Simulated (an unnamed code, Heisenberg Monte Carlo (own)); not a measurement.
## VAu4: the spin model worked by hand

Given the computed couplings of VAu4, work out by hand what they imply, and check the program's own numbers.

Main program and level: unnamed code; PBE; plane-wave spin-polarised DFT, collinear, PAW, exchange couplings from one run's states; PAW set soft_1.

In doubt: couplings from runs with rigid moments are approximate, which bears on exchange couplings and what follows from them.

### Step 1. The structure

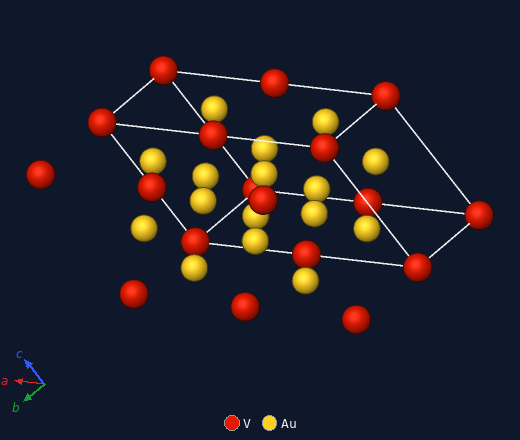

Start, viewed from a free direction; vanadium red, gold yellow. 1×2×1 cells are drawn. Some periodic images of atoms are drawn too.

### Step 2. What the run gave

File input.yaml:

```yaml
crystal:
  lattice:
    - [-6.4910503494, 6.4910503494, 4.03005604]
    - [0.0, 0.0, 4.03005604]
    - [0.0, 6.4910503494, 0.0]
  atoms:
    - { symbol: V, position: [0.0, 0.0, 0.0], spin: 2.1 }
    - { symbol: V, position: [0.5, 0.0, 0.0], spin: -2.1 }
    - { symbol: Au, position: [0.79525645, 0.20474355, 0.80815997] }
    - { symbol: Au, position: [0.29525645, 0.20474355, 0.80815997] }
    - { symbol: Au, position: [0.70474355, 0.79525645, 0.19184003] }
    - { symbol: Au, position: [0.20474355, 0.79525645, 0.19184003] }
    - { symbol: Au, position: [0.60341642, 0.39658358, 0.60132713] }
    - { symbol: Au, position: [0.10341642, 0.39658358, 0.60132713] }
    - { symbol: Au, position: [0.89658358, 0.60341642, 0.39867287] }
    - { symbol: Au, position: [0.39658358, 0.60341642, 0.39867287] }
magnetization:
  spin_polarized: true
kpoints:
  mp_grid: { grid: [5, 10, 10] }
  band_path:
    path:
      - [0.0, 0.0, 0.0]
      - [0.5, 0.0, 0.5]
      - [0.0, 0.0, 0.5]
      - [0.0, 0.0, 0.0]
      - [0.5, 0.5, 0.0]
      - [1.0, 0.5, 0.5]
      - [0.5, 0.5, 0.5]
    npoints: 11
hamiltonian:
  xc: pbe
  pseudopotentials: { kind: paw, paw: { folder: soft_1 } }
scf:
  occupations: { method: fermi_dirac, width: 0.05 }
  lower_state_search: "off"
output:
  write_bands: true
  eigenstates:
    nscf_kmesh: { grid: [5, 10, 10] }
    top_band: c178
    exchange_couplings: { magnetic: [{ species: V }] }
checkpoint:
  read: ground.run
```

Run with:

```console
$ dft run input.yaml --threads 4 --pin off --max-ram 8192MiB --backend cpu --events-out ev --progress --plain --runs-dir out
```

Numbers of over 12 decimals in the logs are rounded to 6 here.

The log of the run:

```text
[...]
k-point 0 ↑: bands = [... 85 lower, 17.4719, 18.9132, 19.1982, 19.5224, 19.5224, 20.3408, 20.6316, 20.8255, ... 17 higher]
  k-point 1 ↑: bands = [... 85 lower, 17.9558, 18.8814, 19.1939, 19.4336, 19.5135, 20.1908, 20.5425, 20.6320, ... 17 higher]
  k-point 2 ↑: bands = [... 85 lower, 18.4875, 18.8395, 19.1806, 19.3376, 19.4858, 19.9754, 20.5100, 20.7099, ... 17 higher]
  k-point 80 ↓: bands = [... 85 lower, 18.0498, 18.9188, 19.0889, 19.3131, 19.5588, 19.9834, 20.3436, 20.4225, ... 17 higher]
[key lines of the parts left out:]
SCF converged after 2 iterations
Magnetization: 0.0000 μB (89.0000 up, 89.0000 down)
Free energy (F): -111034.768838 eV
Fermi energy:    19.410150 eV
```

The job ended after 5.9 min (4 threads of Arm Neoverse V1, shared host; peak memory 3.8 GiB; 24 min of CPU time).

No rotation is typed; constrained moments failed or did not fit here, and the run fell back to rigid ones.

This run about the antiferromagnetic state, at rigid moments, gave the couplings below. The convention is E = −Σ J_ij e_i·e_j over ordered pairs of unit vectors, so every pair counts twice and J > 0 favours parallel moments. The V atoms that carry the moments see the same couplings, so one of them stands for all; s is +1 for neighbours whose moment is parallel in this state and −1 for opposed ones.

| distance (Å) | neighbours z | s | J (meV) |
| --- | --- | --- | --- |
| 4.03 | 2 | +1 | 5.02 |
| 5.01 | 8 | -1 | -2.71 |
| 6.49 | 4 | +1 | 0.882 |
| 7.59 | 8 | -1 | -0.679 |
| 7.64 | 8 | +1 | -0.358 |
| 8.06 | 2 | +1 | -1.94 |
| 9.18 | 4 | +1 | -0.303 |
| 10.03 | 8 | +1 | 0.357 |
| 10.35 | 8 | +1 | -0.518 |
| 10.46 | 8 | -1 | -0.102 |
| 10.46 | 8 | -1 | -0.425 |

Shells beyond 10.46 Å are left out: from this cut on the running sum stays, over the next shells, within 2.5 % of the sum out to 11.1 Å, so closeness to the program's value is partly built in; the exercise shows the formula.

### Step 3. Mean-field temperature

In mean field each spin sees h = 2 J₀ m along its own direction, with J₀ = Σ z s J (the 2 comes from counting each pair twice). For classical unit spins m = coth x − 1/x with x = h/k_BT, which is x/3 for small x, so order sets in at k_BT = 2 J₀/3.

| distance (Å) | z × s × J | term (meV) | running J₀ (meV) | 2 J₀/3k_B (K) |
| --- | --- | --- | --- | --- |
| 4.03 | 2 × (+1) × (5.02) | 10.0 | 10.0 | 77.7 |
| 5.01 | 8 × (-1) × (-2.71) | 21.7 | 31.7 | 245 |
| 6.49 | 4 × (+1) × (0.882) | 3.53 | 35.2 | 273 |
| 7.59 | 8 × (-1) × (-0.679) | 5.43 | 40.7 | 315 |
| 7.64 | 8 × (+1) × (-0.358) | -2.86 | 37.8 | 293 |
| 8.06 | 2 × (+1) × (-1.94) | -3.88 | 33.9 | 263 |
| 9.18 | 4 × (+1) × (-0.303) | -1.21 | 32.7 | 253 |
| 10.03 | 8 × (+1) × (0.357) | 2.86 | 35.6 | 275 |
| 10.35 | 8 × (+1) × (-0.518) | -4.14 | 31.4 | 243 |
| 10.46 | 8 × (-1) × (-0.102) | 0.816 | 32.3 | 250 |
| 10.46 | 8 × (-1) × (-0.425) | 3.4 | 35.7 | 276 |

With k_B = 0.08617 meV/K: T = 2 × 35.65 / (3 × 0.08617) = 276 K. The program, summing all shells, gives 282 K.

### Step 4. A check against total energies

The energy of a collinear order is −Σ z s J a spin, with the signs s of that order. Summed by program over every pair out to 11.1 Å, against the free energies of self-consistent runs at a smearing of 0.05 eV (meV a magnetic atom, above «antiferro q=(1/2,1/2,1/2) +−»; q in fractions of the reciprocal vectors of the smallest cell):

| typed order | from the couplings | self-consistent | largest moment (μB) |
| --- | --- | --- | --- |
| antiferro q=(0,0,1/2) +− | 23.8 | 31.2 | 2.09 |
| antiferro q=(0,1/2,0) +− | 44.9 | 51.6 | 2.10 |
| ferro + | 61.5 | 81.4 | 1.85 |

### Step 5. Results

- J₀ from the table: 35.7 meV
- mean-field temperature by hand: 276 K
- mean-field temperature of the program: 282 K

**Reading.** The table gives J₀ = 35.7 meV and a mean-field temperature of 276 K, 2.3 % from the program's value. Summed by distance, the neighbours at 5.01 Å support the order most, with 21.7 meV. The negative terms, 4 of 11, work against the order and lower J₀ by 12.1 meV together. The couplings miss the energies of the other orders by up to 25 %; leaving out the last 1 Å of pairs moves the sums by up to 7.30 meV. Fluctuations lower the estimate: 202 K by Monte Carlo (own code), smoothed heat-capacity peak and 220 K by its susceptibility peak, against 282 K in mean field. The measured 57 K (Curie temperature; “Au4Mn, a localized ferromagnet with strong spin-orbit coupling, long-range ferromagnetic exchange and high Curie temperature” (2022, arxiv:2210.14069)) is not set against the computed temperatures: the state computed is of another kind than the measured one, or its couplings lead away from it.

What this leaves open: This exercise is set only for crystals whose listed pairs give the program's mean-field value within 4 %, so that agreement is no test of the method. Temperatures are for classical spins of fixed length. Couplings at rigid moments can miss size and sign. The cell is a computed entry of a database, at its computed volume; whether it is the phase that this substance takes at low temperature was not checked, so the results belong to this structure alone. The program's own search for lower states was off in the run that this rests on.

[Logs and program files are shortened in this print: banners, set-up blocks, solver, clock and traceback lines can be left out without a mark of their own.]

[Logs are printed without paths, hosts, clocks, repeated set-up lines and the standing remarks that a program may print on its own settings, such as how far it seeks lower states.]

[Hosts, paths, dates, database ids (printed as entryN), source tags and the programs' standing remarks are cut or masked in the printed files.]

[Where a cell is said to come from a database of computed structures, the database is the Materials Project.]
